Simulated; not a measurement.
# Foreign atoms in GaN: formation energies and levels

Foreign atoms in GaN (P6₃mc): Sb on a Ga site (Sb_Ga); Pt on a Ga site (Pt_Ga); Pb on a Ga site (Pb_Ga); a Ga vacancy with one hydrogen atom (V_Ga–H); Sn on a Ga site (Sn_Ga); C on a Ga site (C_Ga). All were run with r²SCAN. Each line is the lowest formation energy of one defect, its slope the charge, its dots the transition levels. Chemical potentials are those of the pure elements.

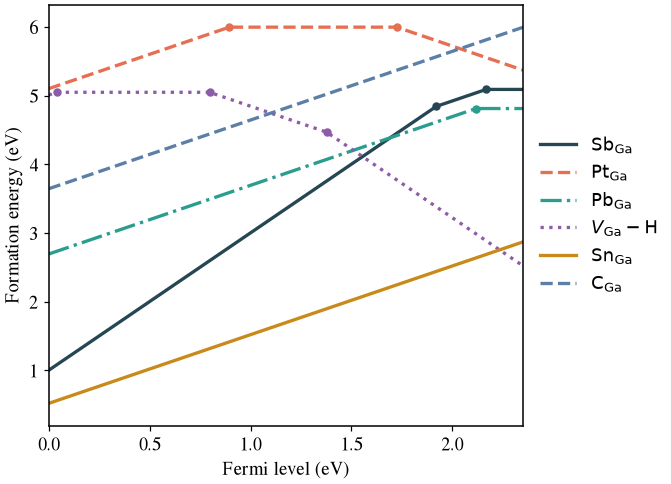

Sn_Ga and C_Ga are donors for every position of the Fermi level in the gap. Sb_Ga and Pb_Ga are donors with their level in the gap; Sb_Ga has the shallowest, 0.18 eV below the conduction edge. Pt_Ga can act either way, depending on the Fermi level.

| defect | charge states | transition levels above the valence edge (eV) |
| --- | --- | --- |
| Sb_Ga | +2 to 0 | +2/+1 at 1.92 and +1/0 at 2.17 |
| Pt_Ga | +1 to −1 | +1/0 at 0.90 and 0/−1 at 1.72 |
| Pb_Ga | +1 to −1 | +1/0 at 2.12 |
| V_Ga–H | +1 to −2 | +1/0 at 0.04, 0/−1 at 0.80 and −1/−2 at 1.38 |
| Sn_Ga | +1 to −1 | none, +1 throughout |
| C_Ga | +1 to −1 | none, +1 throughout |

Charged states carry finite-size corrections of up to 1.39 eV. Levels within about 0.2 eV of a band edge can't be told from shallow ones in a cell of 72 atoms. The gap is 2.35 eV in r²SCAN, as a rule still less than the measured one. Compounds of the foreign elements can set lower chemical potentials, which raises each defect's energy by an amount of its own and leaves its levels alone; so compare slopes and levels rather than heights.

Unless a measurement is named, the values are calculated.

Wall times in the study that this comes from, which may hold more runs than are used here, on shared hosts:

| run | level | formula | atoms | charge | k-mesh | cutoff | hardware | runs | wall time |
| --- | --- | --- | --- | --- | --- | --- | --- | --- | --- |
| relaxation of atoms | r2SCAN, spin-polarised | Ga35SbN36 | 72 | -1 to +1 | 1×1×1 | 500 eV | 4 threads of Arm Neoverse V1 | 2 | 9.6 to 20 min each |
| relaxation of atoms | r2SCAN | Ga35SbN36 | 72 | 0 to +2 | 1×1×1 | 500 eV | 4 threads of Arm Neoverse V1 | 2 | 3.5 to 5.7 min each |
| relaxation of atoms and bands | r2SCAN | GaN | 4 | 0 | 3×3×2 | 500 eV | 4 threads of Arm Neoverse V1 | 1 | 6.9 s |
| SCF and fields at the nuclei, from a saved state | r2SCAN, spin-polarised | Ga35SbN36 | 72 | -1 to +1 | 2×2×2 | 500 eV | 4 threads of Arm Neoverse V1 | 2 | 7.7 to 7.8 min each |
| SCF, from a saved state | r2SCAN | Ga35SbN36 | 72 | 0 to +2 | 2×2×2 | 500 eV | 4 threads of Arm Neoverse V1 | 5 | 3.3 to 3.6 min each |
| SCF and bands | r2SCAN | GaN | 4 | 0 | 6×6×4 | 500 eV | 4 threads of Arm Neoverse V1 | 1 | 5.8 s |
| place-levels (post-processing) | r2SCAN | Ga35SbN36 | 72 | 0 | – | – | 4 threads of Arm Neoverse V1 | 1 | 0.53 s |
| relaxation of atoms | r2SCAN | Ga35PtN36 | 72 | -1 to +1 | 1×1×1 | 500 eV | 4 threads of Intel Xeon Platinum 8259CL at 2.50GHz (Skylake/Cascade Lake) | 2 | 5.2 to 6.2 min each |
| relaxation of atoms | r2SCAN, spin-polarised | Ga35PtN36 | 72 | -1 to +1 | 1×1×1 | 500 eV | 4 threads of Intel Xeon Platinum 8259CL at 2.50GHz (Skylake/Cascade Lake) | 3 | 7.2 to 14 min each |
| relaxation of atoms and bands | r2SCAN | GaN | 4 | 0 | 3×3×2 | 500 eV | 4 threads of Intel Xeon Platinum 8259CL at 2.50GHz (Skylake/Cascade Lake) | 1 | 7.9 s |
| SCF, from a saved state | r2SCAN | Ga35PtN36 | 72 | -1 to +1 | 2×2×2 | 500 eV | 4 threads of Intel Xeon Platinum 8259CL at 2.50GHz (Skylake/Cascade Lake) | 2 | 2.7 to 2.9 min each |
| SCF, from a saved state | r2SCAN, spin-polarised | Ga35PtN36 | 72 | 0 | 2×2×2 | 500 eV | 4 threads of Intel Xeon Platinum 8259CL at 2.50GHz (Skylake/Cascade Lake) | 4 | 9.2 to 11 min each |
| SCF and fields at the nuclei, from a saved state | r2SCAN, spin-polarised | Ga35PtN36 | 72 | -1 to +1 | 2×2×2 | 500 eV | 4 threads of Intel Xeon Platinum 8259CL at 2.50GHz (Skylake/Cascade Lake) | 3 | 5.1 to 5.8 min each |
| SCF and bands | r2SCAN | GaN | 4 | 0 | 6×6×4 | 500 eV | 4 threads of Intel Xeon Platinum 8259CL at 2.50GHz (Skylake/Cascade Lake) | 1 | 5.2 s |
| place-levels (post-processing) | r2SCAN | Ga35PtN36 | 72 | 0 | – | – | 4 threads of Intel Xeon Platinum 8259CL at 2.50GHz (Skylake/Cascade Lake) | 1 | 0.93 s |
| relaxation of atoms | r2SCAN | Ga35PbN36; Ga35HN36 | 72 | -2 to +1 | 1×1×1 | 500 eV | 4 threads of Arm Neoverse V2 | 4 | 2.5 to 4.9 min each |
| relaxation of atoms | r2SCAN, spin-polarised | Ga35PbN36; Ga35HN36 | 72 | -2 to +1 | 1×1×1 | 500 eV | 4 threads of Arm Neoverse V2 | 6 | 6.5 to 14 min each |
| relaxation of atoms and bands | r2SCAN | GaN | 4 | 0 | 3×3×2 | 500 eV | 4 threads of Arm Neoverse V2 | 2 | 5.7 to 5.8 s each |
| SCF, from a saved state | r2SCAN | Ga35PbN36; Ga35HN36 | 72 | -2 to +1 | 2×2×2 | 500 eV | 4 threads of Arm Neoverse V2 | 8 | 2.3 to 3.1 min each |
| SCF, from a saved state | r2SCAN, spin-polarised | Ga35PbN36 | 72 | 0 | 2×2×2 | 500 eV | 4 threads of Arm Neoverse V2 | 3 | 6.9 to 7.2 min each |
| SCF and fields at the nuclei, from a saved state | r2SCAN, spin-polarised | Ga35PbN36; Ga35HN36 | 72 | -2 to +1 | 2×2×2 | 500 eV | 4 threads of Arm Neoverse V2 | 6 | 5.5 to 7.7 min each |
| SCF and bands | r2SCAN | GaN | 4 | 0 | 6×6×4 | 500 eV | 4 threads of Arm Neoverse V2 | 2 | 4.6 to 4.7 s each |
| place-levels (post-processing) | r2SCAN | Ga35PbN36; Ga35HN36 | 72 | 0 | – | – | 4 threads of Arm Neoverse V2 | 2 | 0.42 to 0.57 s each |
| relaxation of atoms | r2SCAN | Ga35SnN36 | 72 | -1 to +1 | 1×1×1 | 500 eV | 8 threads of Arm Neoverse V1 | 2 | 84 s to 3.9 min each |
| relaxation of atoms | r2SCAN, spin-polarised | Ga35SnN36 | 72 | 0 | 1×1×1 | 500 eV | 8 threads of Arm Neoverse V1 | 1 | 4.3 min |
| relaxation of atoms and bands | r2SCAN | GaN | 4 | 0 | 3×3×2 | 500 eV | 8 threads of Arm Neoverse V1 | 1 | 4.2 s |
| SCF, from a saved state | r2SCAN | Ga35SnN36 | 72 | -1 to +1 | 2×2×2 | 500 eV | 8 threads of Arm Neoverse V1 | 2 | 1.9 min each |
| SCF, from a saved state | r2SCAN, spin-polarised | Ga35SnN36 | 72 | 0 | 2×2×2 | 500 eV | 8 threads of Arm Neoverse V1 | 2 | 4.3 to 4.4 min each |
| SCF and fields at the nuclei, from a saved state | r2SCAN, spin-polarised | Ga35SnN36 | 72 | 0 | 2×2×2 | 500 eV | 8 threads of Arm Neoverse V1 | 1 | 4.5 min |
| SCF and bands | r2SCAN | GaN | 4 | 0 | 6×6×4 | 500 eV | 8 threads of Arm Neoverse V1 | 1 | 3.3 s |
| place-levels (post-processing) | r2SCAN | Ga35SnN36 | 72 | 0 | – | – | 8 threads of Arm Neoverse V1 | 1 | 0.35 s |
| relaxation of atoms | r2SCAN | Ga35CN36 | 72 | -1 to +1 | 1×1×1 | 500 eV | 8 threads of Arm Neoverse N1 | 2 | 4.5 to 10 min each |
| relaxation of atoms | r2SCAN, spin-polarised | Ga35CN36 | 72 | 0 | 1×1×1 | 500 eV | 8 threads of Arm Neoverse N1 | 1 | 15 min |
| relaxation of atoms and bands | r2SCAN | GaN | 4 | 0 | 3×3×2 | 500 eV | 8 threads of Arm Neoverse N1 | 1 | 12 s |
| SCF, from a saved state | r2SCAN | Ga35CN36 | 72 | -1 to +1 | 2×2×2 | 500 eV | 8 threads of Arm Neoverse N1 | 2 | 3.1 to 3.6 min each |
| SCF, from a saved state | r2SCAN, spin-polarised | Ga35CN36 | 72 | 0 | 2×2×2 | 500 eV | 8 threads of Arm Neoverse N1 | 2 | 7.8 to 9.5 min each |
| SCF and fields at the nuclei, from a saved state | r2SCAN, spin-polarised | Ga35CN36 | 72 | 0 | 2×2×2 | 500 eV | 8 threads of Arm Neoverse N1 | 1 | 7.1 min |
| SCF and bands | r2SCAN | GaN | 4 | 0 | 6×6×4 | 500 eV | 8 threads of Arm Neoverse N1 | 1 | 8.6 s |
| place-levels (post-processing) | r2SCAN | Ga35CN36 | 72 | 0 | – | – | 8 threads of Arm Neoverse N1 | 1 | 0.7 s |

Each time is that of one step. Some steps read the files of earlier runs, which need not all be listed here.
